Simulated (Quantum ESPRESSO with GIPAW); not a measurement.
# Why O(2) and O(1) differ in the NMR of Ta₂O₅

Ta₂O₅ in the orthorhombic space group Pbam. The magnetic shielding tensors come from a GIPAW calculation (PBEsol, Quantum ESPRESSO), after the atoms had been relaxed in the given cell. The method adds up four parts: the currents of the core electrons, of the valence electrons as smooth waves, and two corrections for what these waves miss close to the nucleus, one diamagnetic and one paramagnetic.

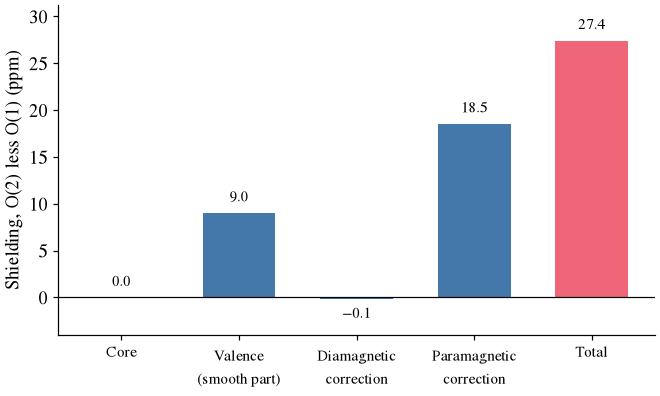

| site | neighbours | core | valence | diamagnetic corr. | paramagnetic corr. | shielding (ppm) |
| --- | --- | --- | --- | --- | --- | --- |
| O(1) | two Ta at 1.90 Å | 270.5 | −56.1 | 17.8 | −411.8 | −179.6 |
| O(3) | two Ta at 1.92 Å | 270.5 | −55.0 | 17.7 | −409.1 | −176.0 |
| O(2) | two Ta at 1.81 to 2.03 Å | 270.5 | −47.0 | 17.6 | −393.3 | −152.2 |

O(2) is shielded by 27.4 ppm more than O(1). Most of this, 18.5 ppm, comes from the paramagnetic correction. The core part is that of the free atom and so the same on both. The paramagnetic part depends on how easily the field mixes filled with empty states around the atom, which is where neighbours and bonds tell. Spin–orbit coupling, which Ta would call for, is left out. The structure is taken as given: this run doesn't tell whether it is the form that the compound takes at room conditions.

Wall times in the study that this comes from, which may hold more runs than are used here (PBEsol, Ta2O5, 14 atoms, k-mesh 4×3×6, cutoff 55 Ry), all on 4 MPI ranks of Arm Neoverse V1, shared host:

| program | run | wall time |
| --- | --- | --- |
| Quantum ESPRESSO's pw.x | SCF | 7.5 min |
| Quantum ESPRESSO's gipaw.x | NMR shieldings | 41 min |

Each time is that of one step. Some steps read the files of earlier runs, which need not all be listed here.

[This study's Quantum ESPRESSO runs used a patched development version (8.0dev).]
